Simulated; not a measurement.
## Bands by layer and vacuum level of the (110) face of fcc Ca (8-atom slab)

Wanted: the bands by layer, the work function or ionisation potential, and valence spectra of the (110) face of fcc Ca (8-atom slab).

Calculated with an electronic-structure code; DFT, PBE, plane-wave PAW, default files, scalar-relativistic.

## 1. The structure

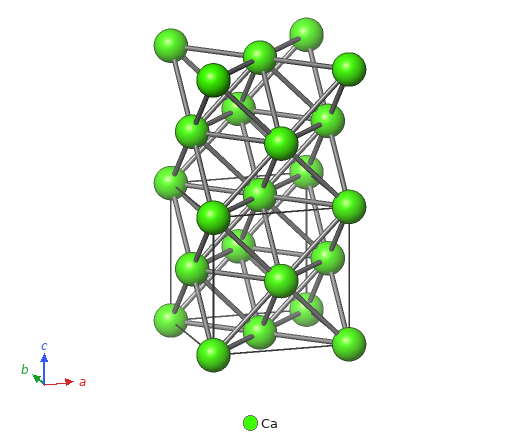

Start, viewed slightly off an axis; calcium green. 1×1×2 cells are drawn. This picture shows the conventional cell, with its axes. Some periodic images of atoms are drawn too.

## 2. The crystal that the slab is cut from

The crystal itself, as given and without relaxation, is the reference for what the surface changes.

input.yaml

```yaml
crystal:
  lattice:
    - [0.0, 2.7942, 2.7942]
    - [2.7942, 0.0, 2.7942]
    - [2.7942, 2.7942, 0.0]
  atoms:
    - { symbol: Ca, position: [0.0, 0.0, 0.0] }
kpoints:
  mp_grid: { grid: [12, 12, 12] }
scf:
  occupations: { method: fermi_dirac, width: 0.05 }
  n_extra_bands: 12
hamiltonian:
  xc: pbe
  pseudopotentials: { kind: paw }
output:
  forces: true
  stress: true
  efg: { contact_densities: true }
  dos:
    projected: true
    de: 0.05
    e_range: [-30, 12]
    nscf_kmesh: { grid: [18, 18, 18] }
```

Launch:

```sh
$ dft run input.yaml --threads 4 --pin off --max-ram 12288MiB --backend cpu --events-out ev --progress --plain --runs-dir out
```

Numbers of over 12 decimals in the logs are rounded to 6 here.

Output:

```text
scf.n_extra_bands = 12 over 5 filled bands (N_el = 10.0): the run solves 17 bands
Engine: dft, x86_64-unknown-linux-gnu
Pseudopotentials: kind: paw
Pseudopotential: Ca, paw, valence charge 10, recommended cutoff 420 eV (normal), Ca.paw
Functional definition: PBE
  parameter kappa = 0.804
  parameter beta = 0.066725
  exchange = pbe_x(kappa = kappa, mu = beta*pi^2/3)
  correlation = pbe_c(beta = beta)
Crystal: 1 atoms, lattice volume = 43.632 Å³
Basis set: ecut = 420 eV, 869 PW (Γ), exchange–correlation on 54×54×54 points (8 copies of the dense FFT grid, shifted against one another)
Bands: 17, of which v1, the nominal top of the filled ones, is band 5 counted from 1 (4 counted from 0)
Symmetry: 48 space group operations
Space group: Fm-3m (ITA 225), of the structure as read, at distance tolerance 3.5e-5 Å
k-points: 72 of 1728
Non-local potential: Ca, projectors of the file, l = 0: 3, l = 1: 2, l = 2: 2
PAW form: soft (Blöchl's): semilocal exchange-correlation on the pseudo side does not see the compensation charge
PAW one-centre angular grid: Ca, 110 points (default); XC on 64 Gauss nodes
Initial density: superposition of atomic densities (neutral atoms: chi_scale 0, normalization atom), corrected by the library's trained network
Initial wavefunctions: pseudopotential atomic-orbital guess
Functional: x = pbe(κ = 0.804, μ = 0.219515), c = pbe(β = 0.066725)
SCF iter   1: F=—  HF=-1816.861948 eV  |F-HF|=—  |Δ(HF+E_count)|=         —  Δρ=7.78e-4  dr2=3.38e-4  ethr=1.77e-3  ⟨swp⟩=6.6  Hψ=8446  notcnv=0  defer=96
preconditioner: auto → none  [metal: Δε(μ)=0.023 eV  Ē_g=8.618 eV  σ=0.050 eV  W_gap=0.12  n_scr=8 (ndim 8)  ℏωp=8.0 eV  f_vac=0.000  D(μ)=1.53/eV (n_scr^D=14)  sad-step TF]
SCF iter   2: F=—  HF=-1816.861955 eV  |F-HF|=—  |Δ(HF+E_count)|=   6.90e-6  Δρ=4.61e-4  dr2=1.13e-4  ethr=3.38e-6  ⟨swp⟩=2.1  Hψ=2096  notcnv=0  defer=185
SCF iter   3: F=—  HF=-1816.862011 eV  |F-HF|=—  |Δ(HF+E_count)|=   5.59e-5  Δρ=1.67e-4  dr2=1.78e-5  ethr=1.13e-6  ⟨swp⟩=1.3  Hψ=927  notcnv=0  defer=185
SCF iter   4: F=—  HF=-1816.862003 eV  |F-HF|=—  |Δ(HF+E_count)|=   7.23e-6  Δρ=5.52e-5  dr2=1.49e-6  ethr=1.78e-7  ⟨swp⟩=2.3  Hψ=1267  notcnv=0  defer=185
iter 5 did not close the SCF: its close was put off for the readings that it lacked (scf_convergence_deferred on its scf_iter line)
SCF iter   5: F=-1816.862003 eV  HF=-1816.862003 eV  |F-HF|=3.13e-8  |Δ(HF+E_count)|=   2.94e-7  Δρ=8.44e-6  dr2=4.28e-8  ethr=1.49e-8  ⟨swp⟩=2.0  Hψ=1257  notcnv=0  defer=185
SCF iter   6: F=-1816.862003 eV  HF=-1816.862003 eV  |F-HF|=2.95e-9  |Δ(HF+E_count)|=   1.38e-8  Δρ=2.41e-6  dr2=3.26e-9  ethr=4.28e-10  ⟨swp⟩=6.3  Hψ=5732  notcnv=0
SCF 1 converged in 6 iterations: F = -1816.862003 eV  dr2 = 3.26e-9
  greatest PAW one-centre occupation: 0.996 electrons in one spin orbital (limit 2), on the Ca atom at site 0 (counted from 0), in its partial waves of l = 0
NSCF: frozen V_eff on 195 k-points
SCF converged after 6 iterations
Free energy (F): -1816.862003 eV
Harris-Foulkes:  -1816.862003 eV  (|F-HF|=2.95e-9)
Internal energy: -1816.849813 eV  (E = F + TS)
E sigma→0 (E₀):  -1816.855908 eV
Entropy (-TS):   -0.012190 eV (-12.190 meV/atom)
Fermi energy:    4.714196 eV
--- Per-component energies (eV) ---
  E_band       = -178.141084
  E_kinetic    = 275.169988
  E_local      = -858.645513  (includes V_loc(G=0)·N_el)
  E_nonlocal   = 63.605080
  E_hartree    = 287.680395
  E_xc         = -135.746169
  E_vxc        = -169.184451  (∫ρ·V_xc dr)
  E_paw        = -858.222259  (= ΣΔE_a)
  E_vpaw       = -64.445069  (= ΣTr[D̂ρ^β])
  E_aug_tail   = -0.000006  (compensation charges beyond the density's cutoff)
  E_ewald      = -590.691329
  E_smearing   = -0.012190  (= −TS)
  E_closure    = -0.000000  (closes the sum)
  Σ components = -1816.862003   (vs F -1816.862003, Δ=0.00e0)
--- Forces (eV/Å), atoms counted from 1 ---
  atom   1  Ca     0.00000000     0.00000000     0.00000000
  max |Σ_I F_I| component: 5.75e-32 eV/Å
--- Stress (GPa, compression-positive) ---
       -0.547321      -0.000000      -0.000000
       -0.000000      -0.547321       0.000000
       -0.000000      -0.000000      -0.547321
  P = ⅓ Tr σ = -0.5473 GPa (-5.473 kbar)
--- PAW observables at the nuclei: V_zz in 10²¹ V/m², potentials from the cell's mean, atoms counted from 1 ---
  atom   1  Ca V_zz =    -0.000000   η = 0.0000   by run symmetry: forbidden
            electrostatic potential = -2209.250102 V   contact ρ = 41260.718143 e/Å³
--- Band table (eV; the first three rows and the last of 72) ---
  k-point 0: bands = [... 1 lower, -18.3114, -18.3114, -18.3114, 0.7526, 7.0044, 7.0044, 7.0044, 8.0304, ... 8 higher]
  k-point 1: bands = [... 1 lower, -18.3196, -18.3125, -18.3125, 0.8679, 6.8813, 7.0474, 7.0474, 7.9935, ... 8 higher]
  k-point 2: bands = [... 1 lower, -18.3421, -18.3156, -18.3156, 1.2064, 6.5573, 7.1320, 7.1320, 7.9453, ... 8 higher]
  k-point 71: bands = [... 1 lower, -18.3911, -18.3911, -18.3571, 4.9335, 5.3944, 5.3944, 7.1960, 8.8630, ... 8 higher]
```

Run time: 1.4 s. Hardware: 4 threads of Intel Xeon 6975P-C (Granite Rapids), shared host; peak memory 0.41 GiB; 4.3 s of CPU time.

Numbers from this step:

```yaml
free_energy: -1816.8620 eV
energy_at_zero_smearing: -1816.8559 eV
smearing_term_ts: 0.01219 eV
fermi_energy: 4.714 eV
symmetry_operations: 48
pressure: -0.5473 GPa
zero_of_energy: Fermi level
share_of_occupied_states_in_no_projected_shell: 0.0633 of the occupied states in the window
dos_at_the_fermi_level: 1.498 states/eV/cell
```

The DOS has structure finer than the step of the table below, so its rows give means over 2.5 eV, whole bins alone (the curve runs from -24.6 to 12.0 eV). Peaks (eV: height): total -23.02: 34.8, 3.88: 4.37; Ca 3d* 0.88: 2.85, 2.67: 3.40, 3.88: 4.34, 10.18: 1.92; Ca 4s -0.93: 0.638, 0.47: 0.186, 4.28: 0.272, 4.88: 0.305; Ca 4p -1.82: 0.00393, 4.28: 6.4e-4; Ca 3p -23.02: 34.8.

* holds the states left over by the projection beside any projected weight of its own. Table of DOS by E, zero at the Fermi level; means over each step; values in states/eV/cell:

| E (eV) | total | Ca 3d* | Ca 4s | Ca 4p | Ca 3p |
| --- | --- | --- | --- | --- | --- |
| -22.5 | 2.40 | 0 | 0.00396 | 0 | 2.40 |
| -20.0 | 0 | 0 | 0 | 0 | 0 |
| -17.5 | 0 | 0 | 0 | 0 | 0 |
| -15.0 | 0 | 0 | 0 | 0 | 0 |
| -12.5 | 0 | 0 | 0 | 0 | 0 |
| -10.0 | 0 | 0 | 0 | 0 | 0 |
| -7.5 | 0 | 0 | 0 | 0 | 0 |
| -5.0 | 0.00578 | 1.3e-5 | 0.00576 | 1.0e-5 | 0 |
| -2.5 | 0.354 | 0.0173 | 0.334 | 0.00275 | 0 |
| 0.0 | 1.38 | 1.09 | 0.294 | 0.00105 | 0 |
| 2.5 | 2.07 | 2.06 | 0.0173 | 5.0e-5 | 0 |
| 5.0 | 1.71 | 1.58 | 0.125 | 2.0e-4 | 0 |
| 7.5 | 1.18 | 1.17 | 0.0128 | 4.2e-5 | 0 |
| 10.0 | 1.28 | 1.27 | 0.00290 | 1.9e-5 | 0 |

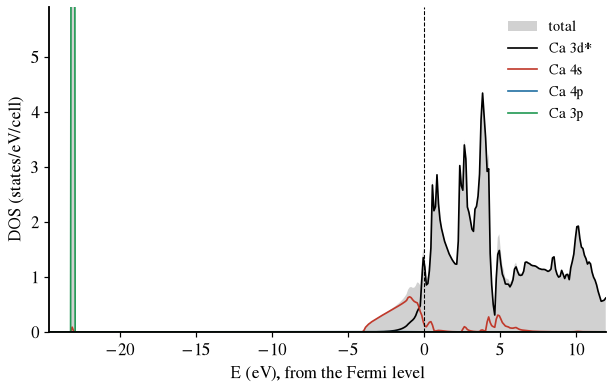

DOS against E. The peaks of deep states run off the scale.

Maxima picked by a test of local sharpness, so broad peaks and shoulders can be missing; peaks within 0.45 eV of a curve's cut are left out. Valence peaks, by row:

| photon energy (eV) | binding energy (eV) | height (% of the maximum within 13 eV) | main shell | its share (%) |
| --- | --- | --- | --- | --- |
| 21.2 | 0.2 | 100 | Ca 3d* | 96.19 |
| 150 | 23.05 | 1771 | Ca 3p | 99.99 |
| 150 | 0.2 | 100 | Ca 3d* | 87.69 |
| 1487 | 23.05 | 3434 | Ca 3p | 99.97 |
| 1487 | 0.9 | 100 | Ca 4s | 95.15 |
| 2984 | 23.05 | 1762 | Ca 3p | 99.94 |
| 2984 | 0.95 | 100 | Ca 4s | 98.46 |
| 5950 | 23.05 | 818.4 | Ca 3p | 99.86 |
| 5950 | 0.95 | 100 | Ca 4s | 99.43 |

The spectra weight each projected shell by its atomic cross section (Dirac–Hartree–Slater) and angular factor, for linear light with the analyser at 0° from the polarisation. Broadening, on top of any smearing of the DOS itself: a Gaussian of 0.45 eV and a Lorentzian of 0.2 eV plus 0.03 times the binding energy (full widths), Fermi edge at 77 K. Curves are cut 10 eV under the photon energy, above any shell that the free atom's threshold puts out of reach, or at the lower edge of the window: 11.2 eV at 21.2 eV, 24.6 eV at 150 eV, 24.6 eV at 1486.7 eV, 24.6 eV at 2984.3 eV and 24.6 eV at 5950 eV. Dipole terms alone, which is rough above 3 keV; no background, satellites or final-state effects.

How the area divides among the shells (%):

| shell | 21.2 eV | 150 eV | 1486.7 eV | 2984.3 eV | 5950 eV |
| --- | --- | --- | --- | --- | --- |
| Ca 4s | 13.7 | 1.9 | 4.6 | 8.9 | 17.5 |
| Ca 3p | 0.0 | 94.6 | 95.2 | 91.0 | 82.4 |
| Ca 3d* | 86.2 | 3.5 | 0.2 | 0.1 | 0.0 |

At the Fermi level the DOS is 1.50 states/eV a cell.

## 3. Relaxation

System of this step: Ca. The cell holds 8 atoms: 8 Ca. Cell: a = 5.588 Å, b = 3.952 Å, c = 29.831 Å, α = 90.0°, β = 90.0°, γ = 90.0°. It derives from Ca. How the cell was made: stoichiometric; both faces alike. Regions: L1, 1 atom (1 Ca); L2, 1 atom (1 Ca); L3, 1 atom (1 Ca); mid, 2 atoms (2 Ca); rest, 3 atoms (3 Ca). Vacuum lies along c.

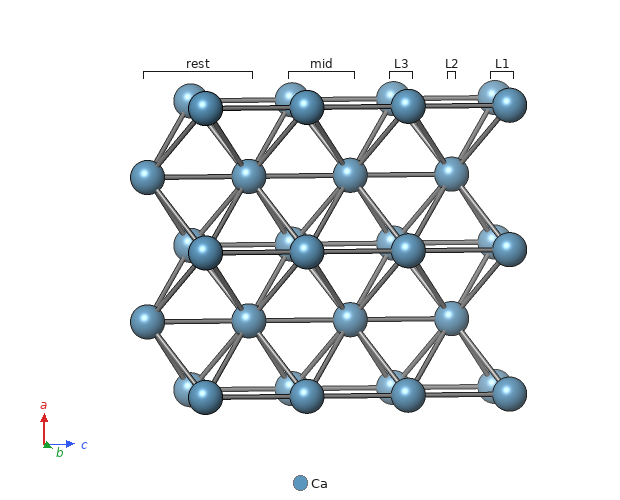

The cell of this step (calcium blue). 2×1×1 cells are drawn. Some periodic images of atoms are drawn too.

Levels and vacuum steps follow bond lengths, so the atoms are relaxed first. 2 atoms are held to stand for the bulk.

input.yaml

```yaml
crystal:
  lattice:
    - [5.5884, 0.0, 0.0]
    - [0.0, 3.951595536, 0.0]
    - [0.0, 0.0, 29.8305843759]
  atoms:
    - { symbol: Ca, position: [1.0, 0.0, 0.731818864] }
    - { symbol: Ca, position: [0.5, 0.5, 0.665584903] }
    - { symbol: Ca, position: [1.0, 0.0, 0.599350942] }
    - { symbol: Ca, position: [0.5, 0.5, 0.533116981] }
    - { symbol: Ca, position: [1.0, 0.0, 0.466883019] }
    - { symbol: Ca, position: [0.5, 0.5, 0.400649058] }
    - { symbol: Ca, position: [1.0, 0.0, 0.334415097] }
    - { symbol: Ca, position: [0.5, 0.5, 0.268181136] }
kpoints:
  mp_grid: { grid: [6, 8, 1] }
scf:
  occupations: { method: fermi_dirac, width: 0.05 }
  n_extra_bands: 8
hamiltonian:
  xc: pbe
  pseudopotentials: { kind: paw }
output:
  forces: true
  write_potential: true
  volumetric_format: []
relax:
  f_tol: 0.03
  max_steps: 45
  constraints: [{ sites: [3, 4] }]
```

Output:

```text
[...]
Crystal: 8 atoms, lattice volume = 658.752 Å³
Basis set: ecut = 420 eV, 12941 PW (Γ), exchange–correlation on 80×54×400 points (8 copies of the dense FFT grid, shifted against one another)
Bands: 48, of which v1, the nominal top of the filled ones, is band 40 counted from 1 (39 counted from 0)
Symmetry: 8 space group operations
[...]
k-points: 20 of 48
[...]
SCF iter   1: F=—  HF=-14533.484012 eV  |F-HF|=—  |Δ(HF+E_count)|=         —  Δρ=2.43e-3  dr2=2.62e0  ethr=1.77e-3  ⟨swp⟩=16.8  Hψ=5770  notcnv=0
[...]
SCF iter   6: F=-14533.410680 eV  HF=-14533.410681 eV  |F-HF|=1.00e-6  |Δ(HF+E_count)|=   3.05e-5  Δρ=1.92e-5  dr2=5.44e-6  ethr=2.81e-8  ⟨swp⟩=17.4  Hψ=10012  notcnv=0
SCF 1 converged in 6 iterations: F = -14533.410680 eV  dr2 = 5.44e-6
[...]
relax step   1: F+E_penalty+E_count = -14533.41068002 eV  Δ(F+E_penalty+E_count) = +0.000e0 eV  max|allowed force component| = 1.323e-1 eV/Å  Δτ_max = 0.0000 Å  (6 SCF iters, dr2 threshold 2.25e-5 eV, accepted)
[...]
iter 1 solved again at ethr=2.99e-4 eV; its pass at ethr=3.10e-3 eV (dr2=2.39e-1 eV) is discarded
SCF iter   1: F=—  HF=-14533.433366 eV  |F-HF|=—  |Δ(HF+E_count)|=         —  Δρ=1.04e-3  dr2=1.08e-1  ethr=2.99e-4  ⟨swp⟩=1.4  Hψ=3279  notcnv=0  defer=1
eigensolver tolerance schedule: the retry pair's looser diagonalisation over-reported the residual by 1.22 of it (diagonalisation noise at 0.15 of the residual, at the tolerance the schedule requests for it); recorded, not acted on — ethr = c·dr2/N_el stays at c = 1.0e-1
[...]
SCF iter   2: F=—  HF=-14533.428804 eV  |F-HF|=—  |Δ(HF+E_count)|=   4.56e-3  Δρ=4.65e-4  dr2=3.32e-3  ethr=1.35e-4  ⟨swp⟩=2.5  Hψ=1164  notcnv=0
[...]
SCF iter   6: F=-14533.428471 eV  HF=-14533.428470 eV  |F-HF|=2.90e-7  |Δ(HF+E_count)|=   2.55e-6  Δρ=7.44e-6  dr2=8.06e-7  ethr=1.37e-9  ⟨swp⟩=13.2  Hψ=8412  notcnv=0
SCF 2 converged in 6 iterations: F = -14533.428471 eV  dr2 = 8.06e-7
relax step   2: F+E_penalty+E_count = -14533.42847066 eV  Δ(F+E_penalty+E_count) = -1.779e-2 eV  max|allowed force component| = 8.297e-2 eV/Å  Δτ_max = 0.0883 Å  (6 SCF iters, dr2 threshold 1.09e-6 eV, accepted)
SCF iter   1: F=—  HF=-14533.441650 eV  |F-HF|=—  |Δ(HF+E_count)|=         —  Δρ=1.35e-3  dr2=1.66e-1  ethr=2.23e-3  ⟨swp⟩=6.3  Hψ=2491  notcnv=0
[...]
SCF iter   8: F=-14533.436853 eV  HF=-14533.436853 eV  |F-HF|=3.44e-8  |Δ(HF+E_count)|=   8.24e-8  Δρ=2.13e-6  dr2=6.85e-8  ethr=1.25e-10  ⟨swp⟩=12.5  Hψ=6763  notcnv=0
SCF 3 converged in 8 iterations: F = -14533.436853 eV  dr2 = 6.85e-8
relax step   3: F+E_penalty+E_count = -14533.43685335 eV  Δ(F+E_penalty+E_count) = -8.383e-3 eV  max|allowed force component| = 1.919e-2 eV/Å  Δτ_max = 0.1220 Å  (8 SCF iters, accepted)
NSCF: frozen V_eff on 20 k-points
the band table was solved once a step of the walk had ended and its energy, with any forces and stress, was formed, with the checks that follow a solve (5268 applications of the Hamiltonian). They found nothing against the state; the energy, forces and stress were not computed again (output.eigenvalues in the input reference)
WARN: The output density's exchange-correlation potential varies sharply where the density is thin. Do not read a vacuum level from v_tot or v_xc, or from such a field of the output density. On a cell that repeats whose density bears no net charge and no dipole along the vacuum's axis use v_es (v_loc + v_h of the components); under efield.dipole_correction with no amplitude use v_es + v_field, which holds any externa [...]
SCF converged after 8 iterations
Free energy (F): -14533.436853 eV
[...]
Internal energy: -14533.330620 eV  (E = F + TS)
E sigma→0 (E₀):  -14533.383737 eV
Entropy (-TS):   -0.106233 eV (-13.279 meV/atom)
Fermi energy:    1.268357 eV
[...]
--- Forces (eV/Å), atoms counted from 1 ---
  atom   1  Ca     0.00000000     0.00000000     0.01554456
  atom   2  Ca     0.00000000     0.00000000     0.00122021
  atom   3  Ca     0.00000000     0.00000000    -0.01919329
  atom   4  Ca     0.00000000     0.00000000    -0.05028999
  atom   5  Ca     0.00000000     0.00000000     0.05028999
  atom   6  Ca     0.00000000     0.00000000     0.01919329
  atom   7  Ca     0.00000000     0.00000000    -0.00122021
  atom   8  Ca     0.00000000     0.00000000    -0.01554456
  max |Σ_I F_I| component: 6.94e-18 eV/Å
--- Band table (eV; the first three rows and the last of 20) ---
  k-point 0: bands = [... 36 lower, 0.0728, 0.8572, 0.9241, 1.1752, 1.5109, 1.6190, 1.8464, 1.9705, ... 4 higher]
  k-point 1: bands = [... 36 lower, 0.2078, 0.9791, 1.0387, 1.2643, 1.6044, 1.6787, 1.8701, 1.9332, ... 4 higher]
  k-point 2: bands = [... 36 lower, 0.5608, 1.2136, 1.3073, 1.4000, 1.7039, 1.7643, 1.8382, 1.8643, ... 4 higher]
  k-point 19: bands = [... 36 lower, 1.0388, 1.0388, 1.1033, 1.1033, 1.2725, 1.2725, 1.3057, 1.3057, ... 4 higher]
--- Relaxed structure (3 steps of the walk, 3 accepted, 0 SCFs on fresh bases) ---
  F+E_penalty+E_count = -14533.43685335 eV   max|allowed force component| = 1.919e-2 eV/Å
  atoms:
    - { symbol: Ca, position: [1.0, 0, 0.724770] }
    - { symbol: Ca, position: [0.5, 0.5, 0.662071] }
    - { symbol: Ca, position: [1.0, 0, 0.598326] }
    - { symbol: Ca, position: [0.5, 0.5, 0.533117] }
    - { symbol: Ca, position: [1.0, 0.0, 0.466883] }
    - { symbol: Ca, position: [0.5, 0.5, 0.401674] }
    - { symbol: Ca, position: [1.0, 0, 0.337929] }
    - { symbol: Ca, position: [0.5, 0.5, 0.275230] }
```

The job ended after 24 s (4 threads; peak memory 1.3 GiB; 88 s of CPU time).

Step by step:

| step | energy less that of the first step (eV) | largest force component (eV/Å) |
| --- | --- | --- |
| 1 | 0.0000 | 0.1323 |
| 2 | -0.0178 | 0.0830 |
| 3 | -0.0262 | 0.0192 |

Forces are held to the 8 operations that the run works with; a distortion that breaks them can't arise in this run.

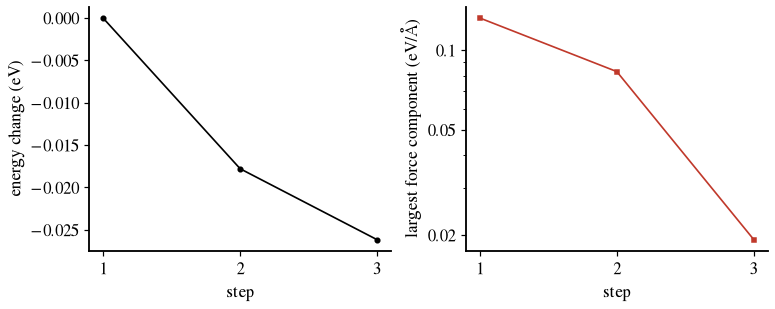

Energy and largest force along the relaxation.

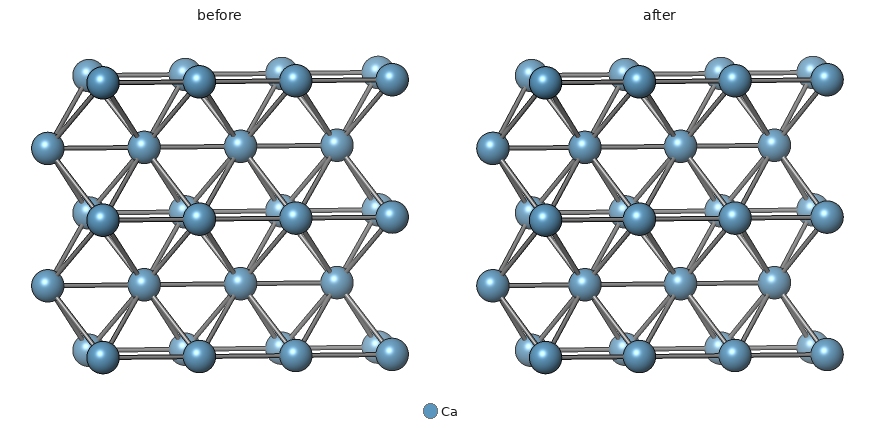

Before and after, at one scale.

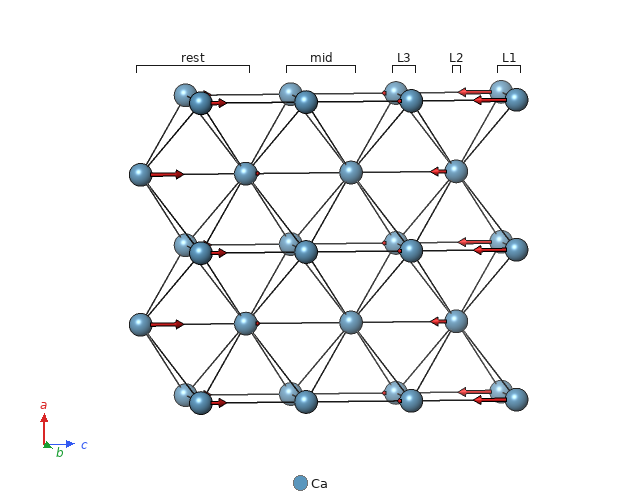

Displacements in the relaxation, exaggerated; the longest in the cell stands for 0.21 Å. 2×1×1 cells are drawn. Some periodic images of atoms are drawn too.

The atoms that moved most (Å):

| atom | dx | dy | dz | length |
| --- | --- | --- | --- | --- |
| Ca1 | 0.000 | 0.000 | -0.210 | 0.210 |
| Ca8 | 0.000 | 0.000 | 0.210 | 0.210 |
| Ca2 | 0.000 | 0.000 | -0.105 | 0.105 |
| Ca7 | 0.000 | 0.000 | 0.105 | 0.105 |
| Ca3 | 0.000 | 0.000 | -0.031 | 0.031 |
| Ca6 | 0.000 | 0.000 | 0.031 | 0.031 |

This step gave:

```yaml
free_energy: -14533.4369 eV
energy_at_zero_smearing: -14533.3837 eV
smearing_term_ts: 0.1062 eV
fermi_energy: 1.268 eV
symmetry_operations: 8
work_function_upper_face: 2.799 eV
work_function_lower_face: 2.799 eV
```

The relaxation ends 3.3 meV an atom lower, with a largest force component of 0.019 eV/Å on the free atoms.

(Part 1 of 3 ends here.)

[Logs are printed without paths, hosts, clocks, repeated set-up lines and the standing remarks that a program may print on its own settings, such as how far it seeks lower states.]

[Hosts, paths, dates, database ids (printed as entryN), source tags and the programs' standing remarks are cut or masked in the printed files.]

[Maps of the electrostatic potential energy from the program leave out the sawtooth potential of an applied field or a dipole correction, so their vacuum need not be flat; work functions include it.]
